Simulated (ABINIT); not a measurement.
# Bands of AgCl along high-symmetry lines

AgCl, cubic, space group Fm3̄m (No. 225), with a = 5.545 Å. These bands were calculated in ABINIT with the PBE functional (a plane-wave cutoff of 1007 eV). Dots are the computed points. Zero is the top of the valence band.

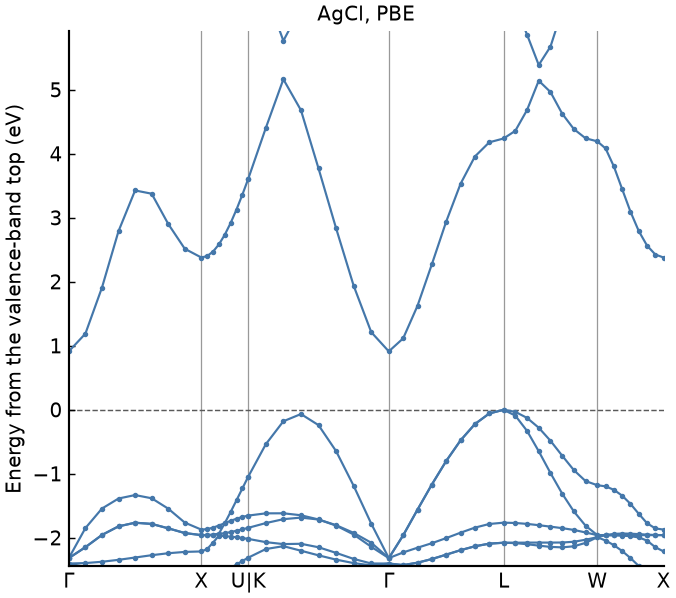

**Where on the path does the valence band peak?** At L.

**Where is the bottom of the conduction band?** At Γ.

**Is the gap on this path direct, and how large is it?** Indirect, 0.91 eV; the smallest vertical gap is 2.99 eV.

PBE as a rule gives too small a gap, so the measured one is probably larger. Spin–orbit coupling isn't included.

Wall times in the study that this comes from, which may hold more runs than are used here (ABINIT, PBE, AgCl, 2 atoms, cutoff 37 Ha), all on 4 MPI ranks of Arm Neoverse V1, shared host:

| run | k-mesh | wall time |
| --- | --- | --- |
| SCF | 6×6×6 | 13 s |
| bands | – | 18 s |

Each time is that of one step. Some steps read the files of earlier runs, which need not all be listed here.
